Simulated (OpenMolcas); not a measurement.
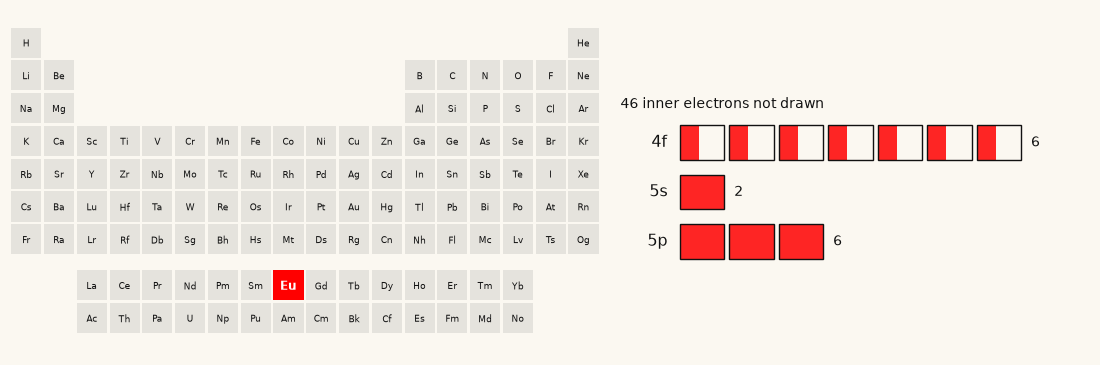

Left, the place of europium in the periodic table; right, the outer shells of the leading configuration of the lowest level: a box for each of the 2l + 1 orbitals, shaded by the share of the shell that is filled, with the electron count at the right.

## Eu³⁺: multiconfigurational calculation (part 1 of 2)

- system: Eu³⁺, among 6 point charges of −1.5 e at 2.78 Å, trigonal prism (D3h), axial distortion 1.06, whose field is part of the energies.
- method: state-averaged CASSCF, active space 6 electrons in the shell 4f, basis ANO-RCC-VDZP, DKH2 scalar Hamiltonian, spin-orbit coupling by RASSI with atomic mean-field integrals (OpenMolcas)

### Summary

| quantity | value |
| --- | --- |
| outcome | converged |
| energy of the lowest spin-free term | −10838.66810 hartree |
| energy of the lowest spin-orbit level | −10838.68568 hartree |
| largest spread among components of a term | 0.3 cm⁻¹ |
| hardware | 1 thread of Arm Neoverse V1, 24 GiB of memory available, shared host |
| wall time | 76 s |

### Remarks

Without dynamic correlation the splittings between terms come out too large, often by 20 to 50 %. Caveats: high states of lower spin left out of the spin-orbit mixing; point charges have no covalency; spin-free states above about 46,000 cm⁻¹ are left out of the spin-orbit step.

### Input
```
&GATEWAY
Coord
1

Eu 0.0 0.0 0.0
Basis=ANO-RCC-VDZP
Group=NoSym
NoMove
AngMom=0.0 0.0 0.0
AMFI
XField
6 Angstrom 0
2.192043 0.000000 1.709780 -1.500000
-1.096022 1.898365 1.709780 -1.500000
-1.096022 -1.898365 1.709780 -1.500000
2.192043 0.000000 -1.709780 -1.500000
-1.096022 1.898365 -1.709780 -1.500000
-1.096022 -1.898365 -1.709780 -1.500000
&SEWARD
&RASSCF
FileOrb=start.orb
Symmetry=1
Spin=7
nActEl=6 0 0
Inactive=27
Ras2=7
CIRoot=7 7 1
SDav=7
CIMx=300
Iter=120 100
PrWF=0.3
OrbListing=Nothing
MaxOrb=0
>>> COPY $Project.JobIph JOB001
&RASSCF
FileOrb=start.orb
Symmetry=1
Spin=5
nActEl=6 0 0
Inactive=27
Ras2=7
CIRoot=140 140 1
SDav=140
CIMx=300
Iter=120 100
PrWF=0.3
OrbListing=Nothing
MaxOrb=0
CIOnly
>>> COPY $Project.JobIph JOB002
&RASSCF
FileOrb=start.orb
Symmetry=1
Spin=3
nActEl=6 0 0
Inactive=27
Ras2=7
CIRoot=162 162 1
SDav=588
CIMx=300
Iter=120 100
PrWF=0.3
OrbListing=Nothing
MaxOrb=0
CIOnly
>>> COPY $Project.JobIph JOB003
&RASSI
NrOfJobIphs=3 7 77 3
1 2 3 4 5 6 7
1 2 3 4 5 6 7 8 9 10 11 12 13 14 15 16 17 18 19 20 21 22 23 24 25 26 27
28 29 30 31 32 33 34 35 36 37 38 39 40 41 42 43 44 45 46 47 48 49 50 51
52 53 54 55 56 57 58 59 60 61 62 63 64 65 66 67 68 69 70 71 72 73 74 75
76 77
1 2 3
IphNames
JOB001
JOB002
JOB003
EJob
SpinOrbit
DIPRint=1.0
SOCoupling=1000.0
Subsets=2
Property=9
'ANGMOM' 1 'ANGMOM' 2 'ANGMOM' 3 'MLTPL  1' 1 'MLTPL  1' 2 'MLTPL  1' 3
'AMFI' 1 'AMFI' 2 'AMFI' 3
SOProperty=3
'ANGMOM' 1 'ANGMOM' 2 'ANGMOM' 3
```

The file start.orb holds starting orbitals from an earlier step. A driver script formed the levels outside the program, from RASSI's spin-orbit matrix and the active-space energies, averaged over the components of each term or state.

Launched with:
```bash
OMP_NUM_THREADS=1 MOLCAS_MEM=2252 MOLCAS_PROJECT=a pymolcas a.inp > a.log  # once for each step of the input, in one work folder
```

### Log (extracts)
```
--- SEWARD ---
Basis set label: EU.ANO-RCC...7S6P4D2F1G.

      Electronic valence basis set:
      ------------------
      Associated Effective Charge  63.000000 au
      Associated Actual Charge     63.000000 au
      Nuclear Model: Point charge

      Shell  nPrim  nBasis  Cartesian Spherical Contaminant
         s      25       7        X
         p      22       6        X
         d      15       4                 X
         f      11       2                 X
         g       4       1                 X
                  Relativistic Douglas-Kroll-Hess integrals:
                    - DKH order of Hamiltonian: 2
                    - DKH order of Properties : 0
                  Atomic mean-field integrals
--- RASSCF ---
Wave function specifications:
      -----------------------------

      Number of closed shell electrons          54
      Number of electrons in active shells       6
      Max number of holes in RAS1 space          0
      Max nr of electrons in RAS3 space          0
      Number of inactive orbitals               27
      Number of active orbitals                  7
      Number of secondary orbitals              34
      Spin quantum number                      3.0
      State symmetry                             1
Orbital specifications:
      -----------------------

      Symmetry species                           1
                                                 a
      Frozen orbitals                            0
      Inactive orbitals                         27
      Active orbitals                            7
      RAS1 orbitals                              0
      RAS2 orbitals                              7
      RAS3 orbitals                              0
      Secondary orbitals                        34
      Deleted orbitals                           0
      Number of basis functions                 68
      Number of CSFs                             7
      Number of root(s) required                 7
      Iter CI   SX   CI       RASSCF       Energy    max ROT     max BLB   max BLB  Level Ln srch  Step   QN
          iter iter root      energy       change     param      element    value   shift minimum  type update
 Nr of preliminary CI iterations:   1
      Total energies have been shifted. Add               -10000.00 au
        1   1    8    0  -838.50673695    0.00E+00  -9.36E-02   27  42 1 -2.99E-01*  0.00   0.00    SX    NO
        2   1    8    0  -838.61493418   -1.08E-01* -6.75E-02   21  50 1 -1.49E-01*  0.40   0.00    SX    NO
        3   1    8    0  -838.65091641   -3.60E-02* -4.03E-02   17  41 1  9.46E-02*  0.13   0.00    SX    NO
        4   1    8    0  -838.65891713   -8.00E-03* -2.92E-02   17  41 1 -5.84E-02*  0.30   0.00    SX    NO
        5   1    8    0  -838.66389464   -4.98E-03* -1.11E-02   17  41 1  4.16E-02*  0.18   0.60    QN   YES
        6   1    6    0  -838.66770145   -3.81E-03* -3.65E-04   17  41 1  2.14E-03*  0.22   1.03    QN   YES
        7   1    5    0  -838.66770581   -4.35E-06* -2.31E-04   25  47 1  1.99E-04*  0.22   1.02    QN   YES
        8   1    5    0  -838.66770587   -6.66E-08* -8.35E-05   26  43 1 -7.77E-05   0.22   0.89    QN   YES
        9   1    4    0  -838.66770589   -1.59E-08*  9.64E-06   26  43 1 -1.86E-05   0.22   1.18    QN   YES
       10   1    4    0  -838.66770589   -8.00E-10   2.68E-06   22  51 1 -1.66E-06   0.22   0.96    QN   YES
      Convergence after 10 iterations
       11   1    4    0  -838.66770589   -9.09E-12   2.68E-06   34  35 1 -5.63E-07   0.22   0.96    QN   YES
      Natural orbitals and occupation numbers for root  1
      sym 1:   1.000000   1.000000   1.000000   1.000000  -0.000000   1.000000   1.000000
      Natural orbitals and occupation numbers for root  2
      sym 1:   1.000000   1.000000   0.000000   1.000000   1.000000   1.000000   1.000000
      Natural orbitals and occupation numbers for root  3
      sym 1:   1.000000  -0.000000   1.000000   1.000000   1.000000   1.000000   1.000000
::    RASSCF root number  1 Total energy: -10838.66810103
::    RASSCF root number  2 Total energy: -10838.66810103
::    RASSCF root number  3 Total energy: -10838.66806463
::    RASSCF root number  4 Total energy: -10838.66806463
::    RASSCF root number  5 Total energy: -10838.66805555
::    RASSCF root number  6 Total energy: -10838.66680779
::    RASSCF root number  7 Total energy: -10838.66674656
--- RASSCF ---
Wave function specifications:
      -----------------------------

      Number of closed shell electrons          54
      Number of electrons in active shells       6
      Max number of holes in RAS1 space          0
      Max nr of electrons in RAS3 space          0
      Number of inactive orbitals               27
      Number of active orbitals                  7
      Number of secondary orbitals              34
      Spin quantum number                      2.0
      State symmetry                             1
Orbital specifications:
      -----------------------

      Symmetry species                           1
                                                 a
      Frozen orbitals                            0
      Inactive orbitals                         27
      Active orbitals                            7
      RAS1 orbitals                              0
      RAS2 orbitals                              7
      RAS3 orbitals                              0
      Secondary orbitals                        34
      Deleted orbitals                           0
      Number of basis functions                 68
      Number of CSFs                           140
      Number of root(s) required               140
      Iter CI   SX   CI       RASSCF       Energy    max ROT     max BLB   max BLB  Level Ln srch  Step   QN
          iter iter root      energy       change     param      element    value   shift minimum  type update
 Nr of preliminary CI iterations:   1
        1   1    0    0-10838.44437691    0.00E+00   0.00E+00   28  53 1 -1.74E-02*  0.00   0.00    SX    NO
      Natural orbitals and occupation numbers for root  1
      sym 1:   0.952615   0.818229   0.818324   0.822059   0.818324   0.818229   0.952221
      Natural orbitals and occupation numbers for root  2
      sym 1:   0.925297   0.909890   0.880911   0.781523   0.774404   0.907631   0.820345
      Natural orbitals and occupation numbers for root  3
      sym 1:   0.924932   0.910463   0.774695   0.907646   0.880891   0.781527   0.819847
::    RASSCF root number  1 Total energy: -10838.55730690
::    RASSCF root number  2 Total energy: -10838.55711492
::    RASSCF root number  3 Total energy: -10838.55711492
::    RASSCF root number  4 Total energy: -10838.55696301
::    RASSCF root number  5 Total energy: -10838.55696301
::    RASSCF root number  6 Total energy: -10838.54166010
::    RASSCF root number  7 Total energy: -10838.54166010
::    RASSCF root number  8 Total energy: -10838.54137026
::    RASSCF root number  9 Total energy: -10838.54133829
::    RASSCF root number 10 Total energy: -10838.54133829
::    RASSCF root number 11 Total energy: -10838.54124853
::    RASSCF root number 12 Total energy: -10838.54124853
::    RASSCF root number 13 Total energy: -10838.54112840
::    RASSCF root number 14 Total energy: -10838.54112362
::    RASSCF root number 15 Total energy: -10838.54112362
::    RASSCF root number 16 Total energy: -10838.54111052
::    RASSCF root number 17 Total energy: -10838.54098402
::    RASSCF root number 18 Total energy: -10838.54098402
::    RASSCF root number 19 Total energy: -10838.54090732
::    RASSCF root number 20 Total energy: -10838.54090726
::    RASSCF root number 21 Total energy: -10838.54089095
::    RASSCF root number 22 Total energy: -10838.54089095
::    RASSCF root number 23 Total energy: -10838.53555667
::    RASSCF root number 24 Total energy: -10838.53555667
::    RASSCF root number 25 Total energy: -10838.53552239
::    RASSCF root number 26 Total energy: -10838.53552238
::    RASSCF root number 27 Total energy: -10838.53549051
::    RASSCF root number 28 Total energy: -10838.53543859
::    RASSCF root number 29 Total energy: -10838.53542977
::    RASSCF root number 30 Total energy: -10838.53491269
--- RASSCF ---
Wave function specifications:
      -----------------------------

      Number of closed shell electrons          54
      Number of electrons in active shells       6
      Max number of holes in RAS1 space          0
      Max nr of electrons in RAS3 space          0
      Number of inactive orbitals               27
      Number of active orbitals                  7
      Number of secondary orbitals              34
      Spin quantum number                      1.0
      State symmetry                             1
Orbital specifications:
      -----------------------

      Symmetry species                           1
                                                 a
      Frozen orbitals                            0
      Inactive orbitals                         27
      Active orbitals                            7
      RAS1 orbitals                              0
      RAS2 orbitals                              7
      RAS3 orbitals                              0
      Secondary orbitals                        34
      Deleted orbitals                           0
      Number of basis functions                 68
      Number of CSFs                           588
      Number of root(s) required               162
      Iter CI   SX   CI       RASSCF       Energy    max ROT     max BLB   max BLB  Level Ln srch  Step   QN
          iter iter root      energy       change     param      element    value   shift minimum  type update
 Nr of preliminary CI iterations:   1
        1   1    0    0-10838.43681366    0.00E+00   0.00E+00   28  53 1 -1.89E-02*  0.00   0.00    SX    NO
      Natural orbitals and occupation numbers for root  1
      sym 1:   0.863369   0.852891   0.854128   0.860060   0.862706   0.850017   0.856829
      Natural orbitals and occupation numbers for root  2
      sym 1:   0.864442   0.852875   0.860314   0.850029   0.853535   0.860065   0.858740
      Natural orbitals and occupation numbers for root  3
      sym 1:   0.871659   0.853857   0.853076   0.846785   0.853076   0.853857   0.867688
::    RASSCF root number  1 Total energy: -10838.46367430
::    RASSCF root number  2 Total energy: -10838.46367430
::    RASSCF root number  3 Total energy: -10838.46367138
::    RASSCF root number  4 Total energy: -10838.45861745
::    RASSCF root number  5 Total energy: -10838.45861745
::    RASSCF root number  6 Total energy: -10838.45859300
::    RASSCF root number  7 Total energy: -10838.45859300
::    RASSCF root number  8 Total energy: -10838.45851855
::    RASSCF root number  9 Total energy: -10838.45851855
::    RASSCF root number 10 Total energy: -10838.45841614
::    RASSCF root number 11 Total energy: -10838.45841614
::    RASSCF root number 12 Total energy: -10838.45830274
::    RASSCF root number 13 Total energy: -10838.45830274
::    RASSCF root number 14 Total energy: -10838.45819116
::    RASSCF root number 15 Total energy: -10838.45819038
::    RASSCF root number 16 Total energy: -10838.45808929
::    RASSCF root number 17 Total energy: -10838.45808929
::    RASSCF root number 18 Total energy: -10838.45800478
::    RASSCF root number 19 Total energy: -10838.45800478
::    RASSCF root number 20 Total energy: -10838.45795115
::    RASSCF root number 21 Total energy: -10838.45792393
::    RASSCF root number 22 Total energy: -10838.45789073
::    RASSCF root number 23 Total energy: -10838.45789073
::    RASSCF root number 24 Total energy: -10838.45786559
::    RASSCF root number 25 Total energy: -10838.45786559
::    RASSCF root number 26 Total energy: -10838.45785738
::    RASSCF root number 27 Total energy: -10838.45410068
::    RASSCF root number 28 Total energy: -10838.45410068
::    RASSCF root number 29 Total energy: -10838.45392824
::    RASSCF root number 30 Total energy: -10838.45391421
```

(Continued in part 2.)
